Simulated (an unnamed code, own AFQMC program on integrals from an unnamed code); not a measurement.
**AlP (triplet): AFQMC on the coupled-cluster ladder at distance Al1–P2 = 1.729 Å, 6-31G**

How near does AFQMC come to the top of the ladder for AlP (triplet)?

The runs use the unnamed code, Gaussian basis, and an in-house AFQMC program on its integrals; all values are calculated; 6-31G, frozen cores.

Plan: Full CI; PBE (unrestricted); r2SCAN (unrestricted); PBE0 (unrestricted); B3LYP (unrestricted); wB97M-V (unrestricted); B2PLYP (unrestricted); CCSD(T) on UHF; Full CI; Full CI (quintet); CCSDT(Q) on UHF; CCSDTQ on UHF; Phaseless AFQMC, CISD trial on UHF; Phaseless AFQMC, single-determinant trial on UHF; Free-projection AFQMC, CISD trial on UHF; Phaseless AFQMC, CISD trial on UHF.

2 further runs of the same task are left out: 2 that didn't finish.

### 1 The system

The geometry derives from a PBE0/def2-TZVP stationary point (not a proven minimum). One bond is set to the value named and the two fragments are kept rigid.

2 atoms, charge 0, spin multiplicity 3.

Atoms are counted from 1 here; the program's logs count them from 0.

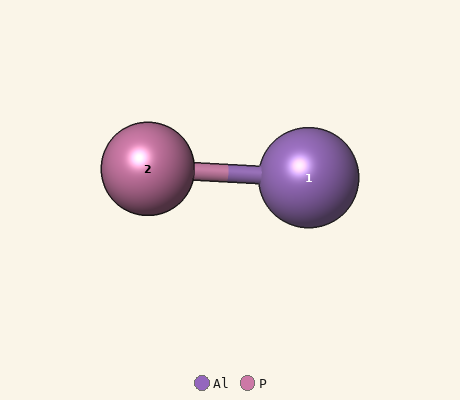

The geometry (aluminium purple, phosphorus pink); atoms are numbered from 1 in the order of the file.

### 2 Full CI

Input file in.yaml:

```yaml
crystal:
  periodic: [false, false, false]
  atoms:
    - {symbol: Al, position_ang: [0.000000, 0.000000, 0.000000]}
    - {symbol: P, position_ang: [0.000000, 0.000000, 1.729000]}
basis:
  gaussian: {orbitals: 6-31G}
magnetization: {spin_polarized: false, initial_magnetization: 2}
correlation: {method: fci, electrons: outside_noble_gas}
```

The run is started by

```sh
dft run in.yaml --threads 1 --pin off --events-out ev --progress --plain --max-ram 1382MiB
```

Output:

```text
Functional definition: HF
  name "HF"
  cite "Fock, Z. Phys. 61, 126 (1930) doi:10.1007/BF01340294"
  parent pbe
  exchange = exact_x
  correlation = 0
496 factors; integrals over basis functions are off by at most 5.8e-8 eV
mean field evaluation 1: about -15846.9656 eV, gradient 8.7e0 eV
mean field evaluation 2: about -15846.9731 eV, gradient 8.7e0 eV
mean field evaluation 4: about -15847.5332 eV, gradient 1.7e0 eV
mean field evaluation 8: about -15847.6171 eV, gradient 1.5e-1 eV
mean field evaluation 16: about -15847.6231 eV, gradient 4.5e-2 eV
mean field evaluation 32: about -15846.6681 eV, gradient 1.1e-1 eV
mean field evaluation 64: about -15846.1233 eV, gradient 3.3e-2 eV
mean field -15847.61767399 eV, -582.3892076182 hartree, gradient 1.5e-6 eV, S^2 2.000000; 12 other end points of the search recorded, 0 dependent functions left out
mean field evaluation 96: about -15847.1613 eV, gradient 2.7e0 eV
mean field evaluation 128: about -15847.4300 eV, gradient 3.3e0 eV
determinant -15847.61767399 eV, -582.3892076182 hartree, with singles and doubles -15849.81583732 eV, -582.4699886304 hartree
determinant -15846.66665481 eV, -582.3542583077 hartree, with singles and doubles -15848.90165647 eV, -582.4363931038 hartree
determinant -15846.12385380 eV, -582.3343107386 hartree, with singles and doubles -15848.00957465 eV, -582.4036097016 hartree
10 core orbitals not correlated: weight in the atoms' cores, before any rotation towards them, 1.000 or more for the frozen orbitals, at most 0.000 for the correlated occupied ones
reference -15847.61767399 eV, -582.3892076182 hartree; 5, 3 occupied and 11, 13 virtual orbitals, 496 factors
state -15849.92301710 eV, -582.4739274147 hartree
Total energy: -15849.92301710 eV, -582.4739274147 hartree
```

Wall time 6.5 s (1 thread of Arm Neoverse V1, shared host).

From the report: 827,904 determinants, symmetry B2.

### 3 PBE (unrestricted)

Input file in.yaml:

```yaml
crystal:
  periodic: [false, false, false]
  atoms:
    - {symbol: Al, position_ang: [0.000000, 0.000000, 0.000000]}
    - {symbol: P, position_ang: [0.000000, 0.000000, 1.729000]}
basis:
  gaussian: {orbitals: 6-31G}
magnetization: {spin_polarized: true, initial_magnetization: 2}
hamiltonian: {xc: {name: PBE}}
output: {orbitals: {seedname: orbitals}}
```

The command is unchanged.

Output:

```text
Functional definition: PBE
  name "PBE"
  cite "Perdew, Burke & Ernzerhof, Phys. Rev. Lett. 77, 3865 (1996) doi:10.1103/PhysRevLett.77.3865"
  parent pbe
  parameter kappa = 0.804
  parameter beta = 0.06672455060314922
  exchange = pbe_x(kappa = kappa, mu = beta*pi^2/3)
  correlation = pbe_c(beta = beta)
281 factors; integrals over basis functions are off by at most 1.0e-4 eV
mean field evaluation 1: about -15867.8338 eV, gradient 1.5e1 eV
mean field evaluation 2: about -15850.8961 eV, gradient 4.3e1 eV
mean field evaluation 4: about -15870.0447 eV, gradient 1.2e0 eV
mean field evaluation 8: about -15870.0566 eV, gradient 1.3e-3 eV
mean field evaluation 16: about -15870.0633 eV, gradient 3.5e-2 eV
mean field -15870.05657270 eV, -583.2138219362 hartree, gradient 6.6e-5 eV, S^2 2.000928; 2 other end points of the search recorded, 0 dependent functions left out
reference -15870.05660006 eV, -583.2138229416 hartree; 15, 13 occupied and 11, 13 virtual orbitals, 281 factors
Total energy: -15870.05660006 eV, -583.2138229416 hartree
```

Run time: 0.99 s. Hardware: 1 thread of Arm Neoverse V1, shared host.

From the report: ⟨S²⟩ of the determinant 2.001 (pure triplet: 2.00).

### 4 r2SCAN (unrestricted)

Edit in.yaml of step 3 so:

```diff
@@ -8,3 +8,2 @@
 magnetization: {spin_polarized: true, initial_magnetization: 2}
-hamiltonian: {xc: {name: PBE}}
-output: {orbitals: {seedname: orbitals}}
+hamiltonian: {xc: {name: r2SCAN}}
```

Same command.

Output:

```text
Functional definition: r2SCAN
  name "r2SCAN"
  cite "Furness, Kaplan, Ning, Perdew & Sun, J. Phys. Chem. Lett. 11, 8208 (2020) doi:10.1021/acs.jpclett.0c02405"
  cite "Furness, Kaplan, Ning, Perdew & Sun, J. Phys. Chem. Lett. 11, 9248 (2020) doi:10.1021/acs.jpclett.0c03077"
  parent r2scan
  parameter k0 = 0.174
  parameter k1 = 0.065
  parameter a1 = 4.9479
  exchange = r2scan_x(k0 = k0, k1 = k1, a1 = a1)
  correlation = r2scan_c
281 factors; integrals over basis functions are off by at most 1.0e-4 eV
mean field evaluation 1: about -15874.7177 eV, gradient 1.4e1 eV
mean field evaluation 2: about -15862.8720 eV, gradient 3.7e1 eV
mean field evaluation 4: about -15876.5339 eV, gradient 6.2e-1 eV
mean field evaluation 8: about -15876.5356 eV, gradient 2.9e-3 eV
mean field evaluation 16: about -15876.5412 eV, gradient 4.0e-2 eV
mean field -15876.53562467 eV, -583.4519227044 hartree, gradient 3.1e-5 eV, S^2 2.001952; 2 other end points of the search recorded, 0 dependent functions left out
reference -15876.53563603 eV, -583.4519231217 hartree; 15, 13 occupied and 11, 13 virtual orbitals, 281 factors
Total energy: -15876.53563603 eV, -583.4519231217 hartree
```

Run time: 2.4 s. Hardware: 1 thread of Arm Neoverse V1, shared host.

From the report: ⟨S²⟩ of the determinant 2.002 (pure triplet: 2.00).

### 5 PBE0 (unrestricted)

Edit in.yaml of step 4 so:

```diff
@@ -8,2 +8,3 @@
 magnetization: {spin_polarized: true, initial_magnetization: 2}
-hamiltonian: {xc: {name: r2SCAN}}
+hamiltonian: {xc: {name: PBE0}}
+output: {orbitals: {seedname: orbitals}}
```

The command is unchanged.

Output:

```text
Functional definition: PBE0
  name "PBE0"
  cite "Adamo & Barone, J. Chem. Phys. 110, 6158 (1999) doi:10.1063/1.478522"
  cite "Perdew, Burke & Ernzerhof, Phys. Rev. Lett. 77, 3865 (1996) doi:10.1103/PhysRevLett.77.3865"
  parent pbe
  parameter a = 0.25
  parameter kappa = 0.804
  parameter beta = 0.06672455060314922
  exchange = (1 - a)*pbe_x(kappa = kappa, mu = beta*pi^2/3) + a*exact_x
  correlation = pbe_c(beta = beta)
281 factors; integrals over basis functions are off by at most 1.0e-4 eV
mean field evaluation 1: about -15869.9702 eV, gradient 1.2e1 eV
mean field evaluation 2: about -15865.7788 eV, gradient 2.5e1 eV
mean field evaluation 4: about -15871.3936 eV, gradient 2.4e-1 eV
mean field evaluation 8: about -15871.3951 eV, gradient 6.3e-3 eV
mean field evaluation 16: about -15871.2988 eV, gradient 1.1e0 eV
mean field -15871.39507383 eV, -583.2630109452 hartree, gradient 1.8e-5 eV, S^2 2.002110; 1 other end points of the search recorded, 0 dependent functions left out
reference -15871.39509445 eV, -583.2630117030 hartree; 15, 13 occupied and 11, 13 virtual orbitals, 281 factors
Total energy: -15871.39509445 eV, -583.2630117030 hartree
```

Run time: 0.81 s. Hardware: 1 thread of Arm Neoverse V1, shared host.

From the report: ⟨S²⟩ of the determinant 2.002 (pure triplet: 2.00).

### 6 B3LYP (unrestricted)

Edit in.yaml of step 5 so:

```diff
@@ -8,3 +8,2 @@
 magnetization: {spin_polarized: true, initial_magnetization: 2}
-hamiltonian: {xc: {name: PBE0}}
-output: {orbitals: {seedname: orbitals}}
+hamiltonian: {xc: {name: B3LYP}}
```

Same command.

Output (excerpt; [...] marks lines left out):

```text
Functional definition: B3LYP
  name "B3LYP"
  cite "Stephens, Devlin, Chabalowski & Frisch, J. Phys. Chem. 98, 11623 (1994) doi:10.1021/j100096a001"
  cite "Becke, Phys. Rev. A 38, 3098 (1988) doi:10.1103/PhysRevA.38.3098"
  cite "Lee, Yang & Parr, Phys. Rev. B 37, 785 (1988) doi:10.1103/PhysRevB.37.785"
  cite "Vosko, Wilk & Nusair, Can. J. Phys. 58, 1200 (1980) doi:10.1139/p80-159"
[...]
281 factors; integrals over basis functions are off by at most 1.0e-4 eV
[...]
mean field -15878.98951811 eV, -583.5421016249 hartree, gradient 1.9e-5 eV, S^2 2.001894; 2 other end points of the search recorded, 0 dependent functions left out
reference -15878.98968732 eV, -583.5421078433 hartree; 15, 13 occupied and 11, 13 virtual orbitals, 281 factors
Total energy: -15878.98968732 eV, -583.5421078433 hartree
```

It took 1 s on 1 thread of Arm Neoverse V1, shared host.

From the report: ⟨S²⟩ of the determinant 2.002 (pure triplet: 2.00).

### 7 wB97M-V (unrestricted)

Edit in.yaml of step 6 so:

```diff
@@ -8,2 +8,3 @@
 magnetization: {spin_polarized: true, initial_magnetization: 2}
-hamiltonian: {xc: {name: B3LYP}}
+hamiltonian: {xc: {name: wB97M-V}}
+output: {orbitals: {seedname: orbitals}}
```

The command is unchanged.

Output (excerpt; [...] marks lines left out):

```text
Functional definition: wB97M-V
  name "wB97M-V"
  cite "Mardirossian & Head-Gordon, J. Chem. Phys. 144, 214110 (2016) doi:10.1063/1.4952647"
  cite "Becke, J. Chem. Phys. 107, 8554 (1997) doi:10.1063/1.475007"
  cite "Vydrov & Van Voorhis, J. Chem. Phys. 133, 244103 (2010) doi:10.1063/1.3521275"
  # Of w^i u^j: cxij and so on, Table III.
[...]
  gx(w, u) = 1 - cx + cx01*u + cx10*w
  gss(w, u) = css00 + css04*u^4 + css10*w + css20*w^2 + css43*w^4*u^3
  gos(w, u) = cos00 + cos10*w + (cos20 + cos21*u)*w^2 + (cos60 + cos61*u)*w^6
[...]
      + integral(e_c_pw_mod_opposite_spin*gos(b97_w_opposite, b97_u_opposite)) + vv10(b, c)
281 factors; integrals over basis functions are off by at most 1.0e-4 eV
123 factors; integrals over basis functions are off by at most 4.0e-6 eV
[...]
mean field -15876.99903292 eV, -583.4689526435 hartree, gradient 6.9e-5 eV, S^2 2.002475; 1 other end points of the search recorded, 0 dependent functions left out
reference -15876.99906319 eV, -583.4689537558 hartree; 15, 13 occupied and 11, 13 virtual orbitals, 281 factors
Total energy: -15876.99906319 eV, -583.4689537558 hartree
```

It took 3.9 s on 1 thread of Arm Neoverse V1, shared host.

From the report: ⟨S²⟩ of the determinant 2.002 (pure triplet: 2.00).

### 8 B2PLYP (unrestricted)

Edit in.yaml of step 7 so:

```diff
@@ -8,3 +8,3 @@
 magnetization: {spin_polarized: true, initial_magnetization: 2}
-hamiltonian: {xc: {name: wB97M-V}}
-output: {orbitals: {seedname: orbitals}}
+hamiltonian: {xc: {name: B2PLYP}}
+correlation: {electrons: outside_noble_gas}
```

Same command.

Output (excerpt; [...] marks lines left out):

```text
Functional definition: B2PLYP
  name "B2PLYP"
  cite "Grimme, J. Chem. Phys. 124, 034108 (2006) doi:10.1063/1.2148954"
  cite "Becke, Phys. Rev. A 38, 3098 (1988) doi:10.1103/PhysRevA.38.3098"
  cite "Lee, Yang & Parr, Phys. Rev. B 37, 785 (1988) doi:10.1103/PhysRevB.37.785"
[...]
281 factors; integrals over basis functions are off by at most 1.0e-4 eV
[...]
mean field -15869.78264184 eV, -583.2037551626 hartree, gradient 9.4e-6 eV, S^2 2.004245; 2 other end points of the search recorded, 0 dependent functions left out
10 core orbitals not correlated: weight in the atoms' cores, before any rotation towards them, 1.000 or more for the frozen orbitals, at most 0.000 for the correlated occupied ones
reference -15869.78274929 eV, -583.2037591112 hartree; 5, 3 occupied and 11, 13 virtual orbitals, 281 factors
second order -2.36804038 eV of doubles, -0.00000000 eV of singles
Total energy: -15870.42212019 eV, -583.2272555584 hartree
```

Wall time 1.1 s (1 thread of Arm Neoverse V1, shared host).

From the report: ⟨S²⟩ of the determinant 2.004 (pure triplet: 2.00).

### 9 CCSD(T) on UHF

Edit in.yaml of step 8 so:

```diff
@@ -8,3 +8,2 @@
 magnetization: {spin_polarized: true, initial_magnetization: 2}
-hamiltonian: {xc: {name: B2PLYP}}
-correlation: {electrons: outside_noble_gas}
+correlation: {method: ccsd_t, electrons: outside_noble_gas, hamiltonian_folder: ham}
```

Launched as before.

Output (excerpt; [...] marks lines left out):

```text
Functional definition: HF
  name "HF"
  cite "Fock, Z. Phys. 61, 126 (1930) doi:10.1007/BF01340294"
  parent pbe
[...]
281 factors; integrals over basis functions are off by at most 1.0e-4 eV
[...]
mean field -15847.66756365 eV, -582.3910410293 hartree, gradient 2.6e-6 eV, S^2 2.007818; 14 other end points of the search recorded, 0 dependent functions left out
determinant -15847.66756365 eV, -582.3910410293 hartree, with singles and doubles -15849.81827665 eV, -582.4700782743 hartree
determinant -15846.71549382 eV, -582.3560531084 hartree, with singles and doubles -15848.90112174 eV, -582.4363734531 hartree
determinant -15846.18187912 eV, -582.3364431298 hartree, with singles and doubles -15848.01055839 eV, -582.4036458534 hartree
determinant -15844.42227328 eV, -582.2717788077 hartree, with singles and doubles -15846.04965681 eV, -582.3315840495 hartree
10 core orbitals not correlated: weight in the atoms' cores, before any rotation towards them, 1.000 or more for the frozen orbitals, at most 0.000 for the correlated occupied ones
reference -15847.66756365 eV, -582.3910410293 hartree; 5, 3 occupied and 11, 13 virtual orbitals, 281 factors
second order -1.70960415 eV of doubles, -0.00000000 eV of singles
cycle   1  -2.15101134 eV  change   -3.0e-4 eV  update   1.2e-3
[...]
cycle   7  -2.15147573 eV  change    7.2e-8 eV  update   7.1e-6
perturbative correction -0.08020539 eV, -0.0029474937 hartree
Total energy: -15849.89924477 eV, -582.4730537979 hartree
```

Run time: 1.2 s. Hardware: 1 thread of Arm Neoverse V1, shared host.

From the report: ⟨S²⟩ of the determinant 2.008 (pure triplet: 2.00); correlation -2.2317 eV; T1 0.035; largest double amplitude 0.07.

This run also writes the integrals to the folder ham.

### 10 Full CI

Input file in.yaml:

```yaml
hamiltonian:
  integrals:
    folder: ../ham
correlation: {method: fci}
```

The command is unchanged.

Output:

```text
Functional definition: HF
  name "HF"
  cite "Fock, Z. Phys. 61, 126 (1930) doi:10.1007/BF01340294"
  parent pbe
  exchange = exact_x
  correlation = 0
reference -15847.66756365 eV, -582.3910410293 hartree; 5, 3 occupied and 11, 13 virtual orbitals, 281 factors
state -15849.92313002 eV, -582.4739315644 hartree
Total energy: -15849.92313002 eV, -582.4739315644 hartree
```

It took 14 s on 1 thread of Arm Neoverse V1, shared host.

From the report: 611,520 determinants.

### 11 Full CI (quintet)

Input file in.yaml:

```yaml
crystal:
  periodic: [false, false, false]
  atoms:
    - {symbol: Al, position_ang: [0.000000, 0.000000, 0.000000]}
    - {symbol: P, position_ang: [0.000000, 0.000000, 1.729000]}
basis:
  gaussian: {orbitals: 6-31G}
magnetization: {spin_polarized: false, initial_magnetization: 4}
correlation: {method: fci, electrons: outside_noble_gas}
```

Same command.

Output (excerpt; [...] marks lines left out):

```text
Functional definition: HF
  name "HF"
  cite "Fock, Z. Phys. 61, 126 (1930) doi:10.1007/BF01340294"
  parent pbe
[...]
496 factors; integrals over basis functions are off by at most 5.8e-8 eV
[...]
mean field -15844.87397706 eV, -582.2883786156 hartree, gradient 2.1e-6 eV, S^2 6.000000; 11 other end points of the search recorded, 0 dependent functions left out
[...]
determinant -15844.87397706 eV, -582.2883786156 hartree, with singles and doubles -15846.15060017 eV, -582.3352936497 hartree
determinant -15844.25951778 eV, -582.2657976534 hartree, with singles and doubles -15845.59000325 eV, -582.3146920929 hartree
10 core orbitals not correlated: weight in the atoms' cores, before any rotation towards them, 1.000 or more for the frozen orbitals, at most 0.000 for the correlated occupied ones
reference -15844.87397706 eV, -582.2883786156 hartree; 6, 2 occupied and 10, 14 virtual orbitals, 496 factors
state -15846.18719763 eV, -582.3366385813 hartree
Total energy: -15846.18719763 eV, -582.3366385813 hartree
```

Wall time 5.5 s (1 thread of Arm Neoverse V1, shared host).

From the report: 240,128 determinants, symmetry B2.

### 12 CCSDT(Q) on UHF

Input file in.yaml:

```yaml
crystal:
  periodic: [false, false, false]
  atoms:
    - {symbol: Al, position_ang: [0.000000, 0.000000, 0.000000]}
    - {symbol: P, position_ang: [0.000000, 0.000000, 1.729000]}
basis:
  gaussian: {orbitals: 6-31G}
magnetization: {spin_polarized: true, initial_magnetization: 2}
correlation: {method: ccsdt_q, electrons: outside_noble_gas}
```

The command is unchanged.

Output (excerpt; [...] marks lines left out):

```text
Functional definition: HF
  name "HF"
  cite "Fock, Z. Phys. 61, 126 (1930) doi:10.1007/BF01340294"
  parent pbe
[...]
496 factors; integrals over basis functions are off by at most 5.8e-8 eV
[...]
mean field -15847.66763352 eV, -582.3910435968 hartree, gradient 2.7e-6 eV, S^2 2.007819; 13 other end points of the search recorded, 0 dependent functions left out
determinant -15847.66763352 eV, -582.3910435968 hartree, with singles and doubles -15849.81833740 eV, -582.4700805068 hartree
determinant -15846.71558142 eV, -582.3560563276 hartree, with singles and doubles -15848.90119631 eV, -582.4363761935 hartree
determinant -15846.18192733 eV, -582.3364449014 hartree, with singles and doubles -15848.01060866 eV, -582.4036477010 hartree
determinant -15844.42236939 eV, -582.2717823400 hartree, with singles and doubles -15846.04976839 eV, -582.3315881502 hartree
10 core orbitals not correlated: weight in the atoms' cores, before any rotation towards them, 1.000 or more for the frozen orbitals, at most 0.000 for the correlated occupied ones
reference -15847.66763352 eV, -582.3910435968 hartree; 5, 3 occupied and 11, 13 virtual orbitals, 496 factors
second order -1.70961248 eV of doubles, -0.00000000 eV of singles
cycle   1  -1.94067319 eV  change   -2.3e-1 eV  update   9.0e-2
[...]
cycle  17  -2.25383023 eV  change    3.1e-7 eV  update   6.5e-7
perturbative correction -0.00236946 eV, -0.0000870760 hartree
Total energy: -15849.92383321 eV, -582.4739574062 hartree
```

Wall time 3.4 s (1 thread of Arm Neoverse V1, shared host).

From the report: ⟨S²⟩ of the determinant 2.008 (pure triplet: 2.00); correlation -2.2562 eV; T1 0.033; largest double amplitude 0.08.

### 13 CCSDTQ on UHF

Edit in.yaml of step 12 so:

```diff
@@ -8,2 +8,2 @@
 magnetization: {spin_polarized: true, initial_magnetization: 2}
-correlation: {method: ccsdt_q, electrons: outside_noble_gas}
+correlation: {method: ccsdtq, electrons: outside_noble_gas}
```

Launched as before.

Output (excerpt; [...] marks lines left out):

```text
Functional definition: HF
  name "HF"
  cite "Fock, Z. Phys. 61, 126 (1930) doi:10.1007/BF01340294"
  parent pbe
[...]
496 factors; integrals over basis functions are off by at most 5.8e-8 eV
[...]
mean field -15847.66763352 eV, -582.3910435968 hartree, gradient 2.7e-6 eV, S^2 2.007819; 13 other end points of the search recorded, 0 dependent functions left out
determinant -15847.66763352 eV, -582.3910435968 hartree, with singles and doubles -15849.81833740 eV, -582.4700805068 hartree
determinant -15846.71558142 eV, -582.3560563276 hartree, with singles and doubles -15848.90119631 eV, -582.4363761935 hartree
determinant -15846.18192733 eV, -582.3364449014 hartree, with singles and doubles -15848.01060866 eV, -582.4036477010 hartree
determinant -15844.42236939 eV, -582.2717823400 hartree, with singles and doubles -15846.04976839 eV, -582.3315881502 hartree
10 core orbitals not correlated: weight in the atoms' cores, before any rotation towards them, 1.000 or more for the frozen orbitals, at most 0.000 for the correlated occupied ones
reference -15847.66763352 eV, -582.3910435968 hartree; 5, 3 occupied and 11, 13 virtual orbitals, 496 factors
second order -1.70961248 eV of doubles, -0.00000000 eV of singles
cycle   1  -1.94067319 eV  change   -2.3e-1 eV  update   9.0e-2
[...]
cycle  18  -2.25549009 eV  change    2.4e-7 eV  update   6.0e-7
Total energy: -15849.92312360 eV, -582.4739313287 hartree
```

Wall time 19 s (1 thread of Arm Neoverse V1, shared host).

From the report: ⟨S²⟩ of the determinant 2.008 (pure triplet: 2.00); correlation -2.2555 eV; T1 0.032; largest double amplitude 0.08.

(Part 1 of 2 ends here.)
